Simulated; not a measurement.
# Mn3As: which magnetic order is lowest

Aim: find out whether Mn3As carries moments, and which collinear order costs least.

Method: PBEsol; plane-wave spin-polarised DFT, collinear, default PAW files, self-consistent single point.

## Step 1: Set-up

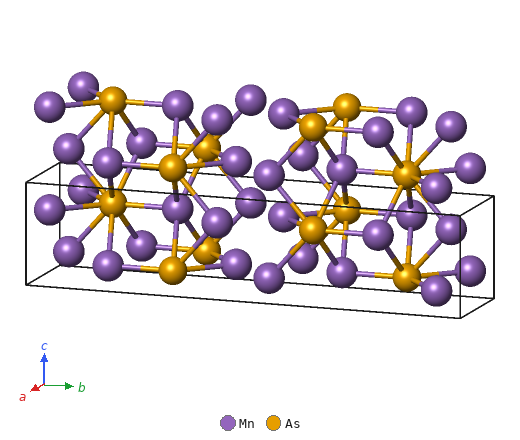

The cell as given, slightly off an axis (manganese purple, arsenic orange). 1×1×2 cells are drawn. This picture shows the conventional cell, with its axes. Some periodic images of atoms are drawn too.

## Step 2: Run 1 (ferro ++++++)

A self-consistent run from these starting moments shows which magnetic state they lead to.

All moments start parallel, the simplest order.

Contents of input.yaml:

```yaml
crystal:
  lattice:
    - [1.8290649981, -8.5108900897, 0.0]
    - [1.8290649981, 8.5108900897, 0.0]
    - [0.0, 0.0, 3.87657417]
  atoms:
    - { symbol: Mn, position: [0.55982304, 0.44017696, 0.75], spin: 3.5 }
    - { symbol: Mn, position: [0.44017696, 0.55982304, 0.25], spin: 3.5 }
    - { symbol: Mn, position: [0.94538158, 0.05461843, 0.75], spin: 3.5 }
    - { symbol: Mn, position: [0.05461843, 0.94538157, 0.25], spin: 3.5 }
    - { symbol: Mn, position: [0.18935545, 0.81064454, 0.75], spin: 3.5 }
    - { symbol: Mn, position: [0.81064454, 0.18935545, 0.25], spin: 3.5 }
    - { symbol: As, position: [0.33841386, 0.66158614, 0.75] }
    - { symbol: As, position: [0.66158614, 0.33841386, 0.25] }
magnetization:
  spin_polarized: true
kpoints:
  mp_grid: { grid: [10, 10, 10] }
hamiltonian:
  xc: pbesol
scf:
  occupations: { method: fermi_dirac, width: 0.15 }
  lower_state_search: "off"
checkpoint:
  write: ground.run
  compress: false
  write_wavefunctions: false
  write_every: 100000
output:
  write_density: true
  write_potential: true
  elf: true
  volumetric_format: npy
```

The run is started by

```
dft run input.yaml --threads 4 --pin off --max-ram 8192MiB --backend cpu --events-out ev --progress --plain --runs-dir out
```

Numbers of over 12 decimals in the logs are rounded to 6 here.

Log:

```text
basis.fft_grid_basis auto: the FFT boxes are laid along the combinations [[1, 1, 0], [0, 1, 0], [0, 0, 1]] of the cell's own vectors, 3.658, 8.705 and 3.877 Å long. The dense box has 25×60×27 points. Along the cell's own vectors, as sized, it would have 60×60×27, 2.40 times as many. Of the 8 symmetry operations that the crystal satisfies within crystal.symmetry.tolerance (time reversal apart; of a slab, those that ke [...]
band count auto-derived: 86 (N_el = 120.0; filled up to band 60; 85 by the electrons, moments and atoms)
Engine: dft, aarch64-unknown-linux-gnu
Pseudopotentials: kind: paw
Pseudopotential: Mn, paw, valence charge 15, recommended cutoff 420 eV (normal), Mn.paw
Pseudopotential: As, paw, valence charge 15, recommended cutoff 420 eV (normal), As.paw
Functional definition: PBEsol
  exchange = pbesol_x
  correlation = pbesol_c
Crystal: 8 atoms, lattice volume = 120.693 Å³
Basis set: ecut = 420 eV, 2359 PW (Γ), FFT grids on a1+a2, a2, a3
Bands: 86, of which v1, the nominal top of the filled ones, is band 60 counted from 1 (59 counted from 0)
Symmetry: 8 space group operations
Space group: Cmcm (ITA 63), of the structure as read, at distance tolerance 4.9e-5 Å
Magnetic group: BNS 63.457 (UNI 555), of the structure as read, at distance tolerance 4.9e-5 Å
k-points: 186 of 1000
Non-local potential: Mn, projectors of the file, l = 0: 3, l = 1: 2, l = 2: 3, l = 3: 1
Non-local potential: As, projectors of the file, l = 0: 2, l = 1: 2, l = 2: 3, l = 3: 1
PAW form: soft (Blöchl's): semilocal exchange-correlation on the pseudo side does not see the compensation charge
PAW frozen core: Mn, regenerated for the run's functional, and the local potential with it (the file was generated under x = pbe(κ = 0.804, μ = 0.219515), c = pbe(β = 0.066725))
PAW frozen core: As, regenerated for the run's functional, and the local potential with it (the file was generated under x = pbe(κ = 0.804, μ = 0.219515), c = pbe(β = 0.066725))
PAW one-centre angular grid: Mn, 590 points (default); XC on 64 Gauss nodes
PAW one-centre angular grid: As, 590 points (default); XC on 64 Gauss nodes
Initial density: superposition of atomic densities (chi_scale 0.1, normalization cell, long waves kept (reshape's long-wave potential 0.56 eV rms))
Starting moments: Σ|m| = 21 μB on 6 of 8 sites
Initial wavefunctions: pseudopotential atomic-orbital guess
Functional: x = pbesol(κ = 0.804, μ = 0.123457), c = pbesol(β = 0.046)
SCF iter   1: F=—  HF=-32853.076079 eV  |F-HF|=—  |Δ(HF+E_count)|=         —  Δρ=1.85e-1 (↑1.05e-1 ↓1.85e-1)  dr2=3.61e2  dr2_m=4.18e0  M=14.823 μB ∫|m|=15.586 μB  β_m=0.30  ethr=3.10e-3  ⟨swp⟩=4.9  Hψ=97842  notcnv=0  defer=431
preconditioner: auto → Kerker (q_TF=auto, 2.726 Å⁻¹)  [metal: Δε(μ)=0.001 eV  Ē_g=7.971 eV  σ=0.150 eV  W_gap=0.00  n_scr=44 (ndim 8)  ℏωp=24.4 eV  f_vac=0.000  D(μ)=11.30/eV (n_scr^D=164)]
spin=Collinear: Kerker preconditioning applied to the charge; magnetization (m = ρ↑ − ρ↓) channel mixes plain (no charge-response kernel on spin).
SCF iter   2: F=—  HF=-32848.426487 eV  |F-HF|=—  |Δ(HF+E_count)|=    4.65e0  Δρ=2.16e-1 (↑1.84e-1 ↓2.16e-1)  dr2=1.71e2  dr2_m=9.01e0  M=13.019 μB ∫|m|=13.686 μB  β_m=0.30  ethr=3.10e-3  ⟨swp⟩=3.8  Hψ=70738  notcnv=0  defer=2598
Mixer restart at iter 2: flushing history
spin-set hold released at iteration 2 (the charge has settled, or the pull on large starting moments outlasts its swing): the magnetisation degrees of freedom join the quasi-Newton model from the next iteration; the mixer history was flushed
SCF iter   3: F=—  HF=-32859.003853 eV  |F-HF|=—  |Δ(HF+E_count)|=    1.06e1  Δρ=3.26e-1 (↑3.26e-1 ↓2.35e-1)  dr2=7.89e2  dr2_m=1.97e1  M=8.256 μB ∫|m|=8.965 μB  β_m=0.16  ethr=3.10e-3  ⟨swp⟩=4.0  Hψ=76937  notcnv=0  defer=2337  recentre
SCF iter   4: F=—  HF=-32841.257619 eV  |F-HF|=—  |Δ(HF+E_count)|=    1.77e1  Δρ=7.63e-2 (↑7.63e-2 ↓3.06e-2)  dr2=1.91e1  dr2_m=1.21e0  M=16.506 μB ∫|m|=17.353 μB  β_m=0.21  ethr=3.10e-3  ⟨swp⟩=4.0  Hψ=77023  notcnv=0  defer=2392
SCF iter   5: F=—  HF=-32840.080912 eV  |F-HF|=—  |Δ(HF+E_count)|=    1.18e0  Δρ=3.88e-2 (↑2.94e-2 ↓3.88e-2)  dr2=2.99e1  dr2_m=7.96e-1  M=17.022 μB ∫|m|=17.930 μB  β_m=0.17  ethr=3.10e-3  ⟨swp⟩=2.5  Hψ=45136  notcnv=0  defer=2291
SCF iter   6: F=—  HF=-32838.604123 eV  |F-HF|=—  |Δ(HF+E_count)|=    1.48e0  Δρ=3.00e-2 (↑1.77e-2 ↓3.00e-2)  dr2=1.85e1  dr2_m=1.76e-1  M=17.292 μB ∫|m|=18.251 μB  β_m=0.22  ethr=3.10e-3  ⟨swp⟩=2.9  Hψ=46163  notcnv=0  defer=2156
SCF iter   7: F=—  HF=-32837.548207 eV  |F-HF|=—  |Δ(HF+E_count)|=    1.06e0  Δρ=3.29e-2 (↑3.29e-2 ↓1.68e-2)  dr2=4.46e0  dr2_m=3.98e-1  M=17.542 μB ∫|m|=18.497 μB  β_m=0.20  ethr=3.10e-3  ⟨swp⟩=3.0  Hψ=47805  notcnv=0  defer=2016
SCF iter   8: F=—  HF=-32837.391748 eV  |F-HF|=—  |Δ(HF+E_count)|=   1.56e-1  Δρ=2.86e-2 (↑2.86e-2 ↓1.62e-2)  dr2=1.16e0  dr2_m=4.86e-1  M=17.370 μB ∫|m|=18.317 μB  β_m=0.40  ethr=3.10e-3  ⟨swp⟩=2.1  Hψ=37292  notcnv=0  defer=1927
SCF iter   9: F=—  HF=-32837.487905 eV  |F-HF|=—  |Δ(HF+E_count)|=   9.62e-2  Δρ=2.70e-2 (↑1.15e-2 ↓2.70e-2)  dr2=1.78e0  dr2_m=2.49e-1  M=16.586 μB ∫|m|=17.458 μB  β_m=0.50  ethr=9.63e-4  ⟨swp⟩=2.2  Hψ=44251  notcnv=0  defer=1913
[...]
SCF iter  17: F=—  HF=-32837.465466 eV  |F-HF|=—  |Δ(HF+E_count)|=   4.73e-4  Δρ=1.32e-3 (↑1.27e-3 ↓1.32e-3)  dr2=8.95e-3  dr2_m=5.79e-5  M=15.965 μB ∫|m|=16.772 μB  β_m=0.62  ethr=8.42e-7  ⟨swp⟩=2.1  Hψ=46526  notcnv=0  defer=1715  recentre
SCF iter  18: F=—  HF=-32837.465140 eV  |F-HF|=—  |Δ(HF+E_count)|=   3.26e-4  Δρ=6.55e-4 (↑6.55e-4 ↓5.49e-4)  dr2=2.61e-3  dr2_m=4.29e-5  M=15.968 μB ∫|m|=16.777 μB  β_m=0.40  ethr=8.42e-7  ⟨swp⟩=2.0  Hψ=48552  notcnv=0  defer=1715
SCF iter  19: F=—  HF=-32837.465074 eV  |F-HF|=—  |Δ(HF+E_count)|=   6.65e-5  Δρ=1.93e-4 (↑1.93e-4 ↓7.44e-5)  dr2=8.99e-5  dr2_m=7.32e-6  M=15.940 μB ∫|m|=16.747 μB  β_m=0.70  ethr=8.42e-7  ⟨swp⟩=1.2  Hψ=30448  notcnv=0  defer=1715
SCF iter  20: F=—  HF=-32837.465076 eV  |F-HF|=—  |Δ(HF+E_count)|=   1.78e-6  Δρ=5.73e-5 (↑3.07e-5 ↓5.73e-5)  dr2=9.50e-6  dr2_m=1.12e-6  M=15.932 μB ∫|m|=16.739 μB  β_m=0.85  ethr=7.49e-8  ⟨swp⟩=1.4  Hψ=31528  notcnv=0  defer=1720
SCF iter  21: F=—  HF=-32837.465076 eV  |F-HF|=—  |Δ(HF+E_count)|=   7.30e-7  Δρ=5.32e-5 (↑5.32e-5 ↓3.90e-5)  dr2=1.34e-5  dr2_m=6.66e-7  M=15.932 μB ∫|m|=16.738 μB  β_m=0.93  ethr=7.91e-9  ⟨swp⟩=1.6  Hψ=31469  notcnv=0  defer=1720
SCF iter  22: F=—  HF=-32837.465076 eV  |F-HF|=—  |Δ(HF+E_count)|=   2.38e-8  Δρ=4.49e-5 (↑4.49e-5 ↓2.59e-5)  dr2=7.23e-6  dr2_m=1.38e-7  M=15.932 μB ∫|m|=16.738 μB  β_m=0.90  ethr=7.91e-9  ⟨swp⟩=1.3  Hψ=30568  notcnv=0  defer=1720
SCF iter  23: F=—  HF=-32837.465076 eV  |F-HF|=—  |Δ(HF+E_count)|=   1.14e-7  Δρ=1.74e-5 (↑1.74e-5 ↓1.72e-5)  dr2=2.25e-6  dr2_m=4.96e-8  M=15.932 μB ∫|m|=16.738 μB  β_m=0.77  ethr=6.03e-9  ⟨swp⟩=1.0  Hψ=30286  notcnv=0  defer=1720
SCF iter  24: F=—  HF=-32837.465076 eV  |F-HF|=—  |Δ(HF+E_count)|=   6.53e-8  Δρ=1.03e-5 (↑9.95e-6 ↓1.03e-5)  dr2=1.01e-6  dr2_m=1.13e-8  M=15.932 μB ∫|m|=16.739 μB  β_m=0.68  ethr=1.88e-9  ⟨swp⟩=1.4  Hψ=30834  notcnv=0  defer=1720
SCF iter  25: F=—  HF=-32837.465076 eV  |F-HF|=—  |Δ(HF+E_count)|=   3.85e-8  Δρ=4.50e-6 (↑4.50e-6 ↓3.90e-6)  dr2=1.68e-7  dr2_m=2.42e-9  M=15.932 μB ∫|m|=16.739 μB  β_m=0.66  ethr=8.44e-10  ⟨swp⟩=1.0  Hψ=30265  notcnv=0  defer=1720
SCF iter  26: F=-32837.465076 eV  HF=-32837.465076 eV  |F-HF|=1.24e-8  |Δ(HF+E_count)|=   5.76e-9  Δρ=1.49e-6 (↑1.49e-6 ↓1.18e-6)  dr2=1.32e-8  dr2_m=9.74e-11  M=15.932 μB ∫|m|=16.739 μB  ethr=8.33e-11  ⟨swp⟩=8.7  Hψ=94730  notcnv=0
SCF 1 converged in 26 iterations: F = -32837.465076 eV  dr2 = 1.32e-8
  greatest PAW one-centre occupation: 1.002 electrons in one spin orbital (limit 2), on the Mn atom at site 5 (counted from 0), in its partial waves of l = 1
SCF converged after 26 iterations
Magnetization: 15.9325 μB (67.9662 up, 52.0338 down)
Absolute magnetization: 16.7353 μB (∫|ρ↑−ρ↓|, with the PAW one-centre terms)
Spin contamination: 0.3172 ħ² per cell (⟨S²⟩ above its minimum at these occupations)
Per-site moments (μB) at R_I (Å): [(2.470549, 1.072297), (2.470549, 1.072297), (2.012966, 1.064595), (2.012966, 1.064595), (3.361860, 1.046611), (3.361860, 1.046611), (-0.110604, 1.046611), (-0.110604, 1.046611)]
Free energy (F): -32837.465076 eV
Harris-Foulkes:  -32837.465076 eV  (|F-HF|=1.24e-8)
Internal energy: -32836.769221 eV  (E = F + TS)
E sigma→0 (E₀):  -32837.117149 eV
Entropy (-TS):   -0.695855 eV (-86.982 meV/atom)
Fermi energy:    14.479127 eV
--- Per-component energies (eV) ---
  E_band       = -1794.950507
  E_kinetic    = 2025.413606
  E_local      = -14682.365305  (includes V_loc(G=0)·N_el)
  E_nonlocal   = 142.046884
  E_hartree    = 6544.240417
  E_xc         = -828.093746
  E_vxc        = -1020.573282  (∫ρ·V_xc dr)
  E_paw        = -11222.868216  (= ΣΔE_a)
  E_vpaw       = -1347.954141  (= ΣTr[D̂ρ^β])
  E_aug_tail   = -0.000045  (compensation charges beyond the density's cutoff)
  E_ewald      = -14818.093576
  E_core_change = 2.950759  (= ΣΔE_core)
  E_smearing   = -0.695855  (= −TS)
  E_closure    = 0.000000  (closes the sum)
  Σ components = -32837.465076   (vs F -32837.465076, Δ=0.00e0)
--- Band table (eV; the first three rows and the last of 372) ---
  k-point 0 ↑: bands = [... 56 lower, 12.9445, 13.2226, 13.2262, 13.2765, 13.4788, 13.8361, 13.8824, 13.9754, ... 22 higher]
  k-point 1 ↑: bands = [... 56 lower, 12.7676, 13.0752, 13.2730, 13.3545, 13.3952, 13.8606, 13.8849, 13.8977, ... 22 higher]
  k-point 2 ↑: bands = [... 56 lower, 12.8595, 12.9572, 13.3290, 13.3572, 13.3858, 13.7333, 13.8503, 13.8547, ... 22 higher]
  k-point 185 ↓: bands = [... 56 lower, 15.4348, 15.4348, 15.6579, 15.6579, 15.8006, 15.8006, 15.8264, 15.8264, ... 22 higher]
```

Elapsed: 2.7 min, on 4 threads of Arm Neoverse V1, shared host; peak memory 2.3 GiB.

Site moment by atom:

| atom | site moment (μB) |
| --- | --- |
| Mn1 | 2.47 |
| Mn2 | 2.47 |
| Mn3 | 2.01 |
| Mn4 | 2.01 |
| Mn5 | 3.36 |
| Mn6 | 3.36 |
| As7 | -0.11 |
| As8 | -0.11 |

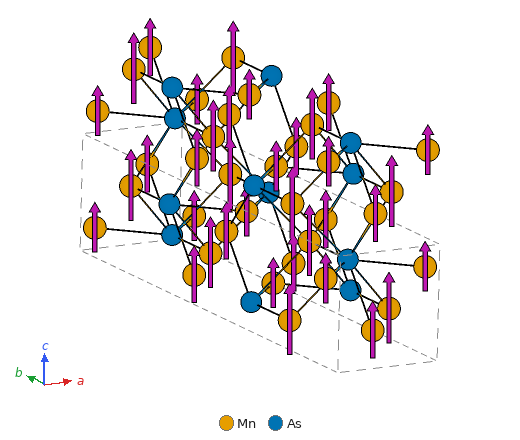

Site moment as arrows, the longest 3.36 μB. Up and down stand for the sign. Arrows give size and sign along the axis of quantisation, drawn up and down the page. 1×1×2 conventional cells are drawn. Some periodic images of atoms are drawn too.

The run ends ferromagnetic, with moments up to 3.36 μB.

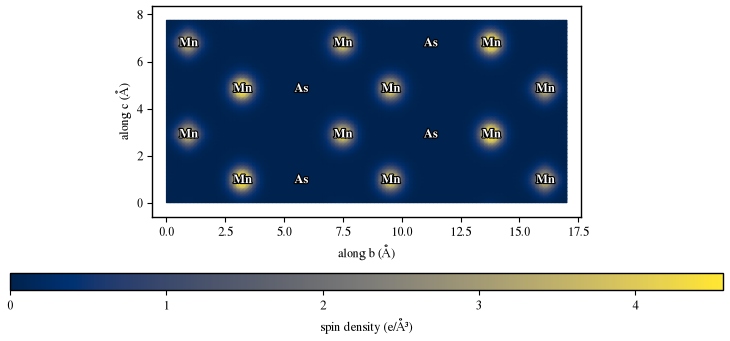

Spin density in the bc plane of the conventional cell at fractional x = 0.000, with atoms of Mn and As within 0.2 Å of it.

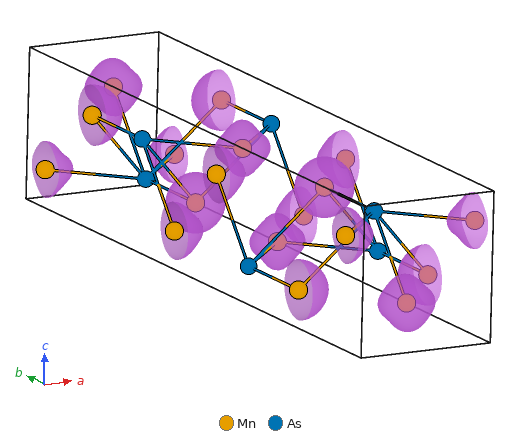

Surface of spin density = 0.44 e/Å³, which holds about 70 % of the integral of its size.

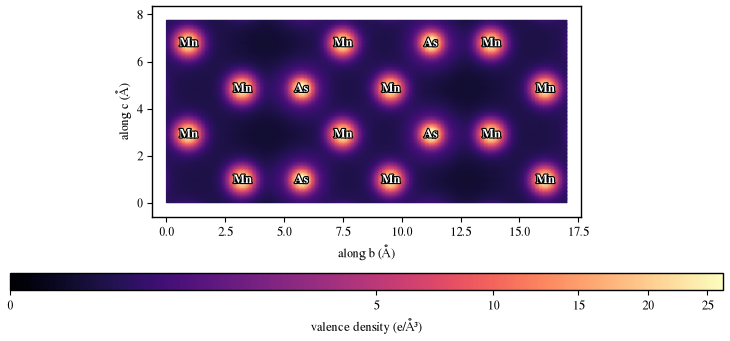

Valence density in the bc plane of the conventional cell at fractional x = 0.000, with atoms of Mn and As within 0.2 Å of it. It is the smooth field of the valence electrons, not physical close to the nuclei. The colour scale is stretched toward low values.

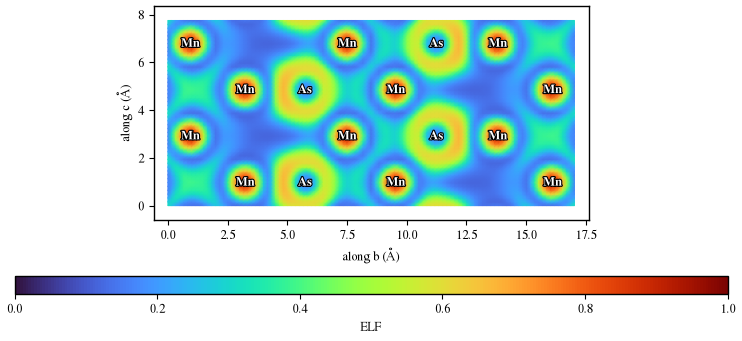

ELF in the bc plane of the conventional cell at fractional x = 0.000, with atoms of Mn and As within 0.2 Å of it. It is the smooth field of the valence electrons, not physical close to the nuclei.

(Part 1 of 2 ends here.)

[Logs and program files are shortened in this print: banners, set-up blocks, solver, clock and traceback lines can be left out without a mark of their own.]

[Logs are printed without paths, hosts, clocks, repeated set-up lines and the standing remarks that a program may print on its own settings, such as how far it seeks lower states.]

[Hosts, paths, dates, database ids (printed as entryN), source tags and the programs' standing remarks are cut or masked in the printed files.]

[Where a cell is said to come from a database of computed structures, the database is the Materials Project.]
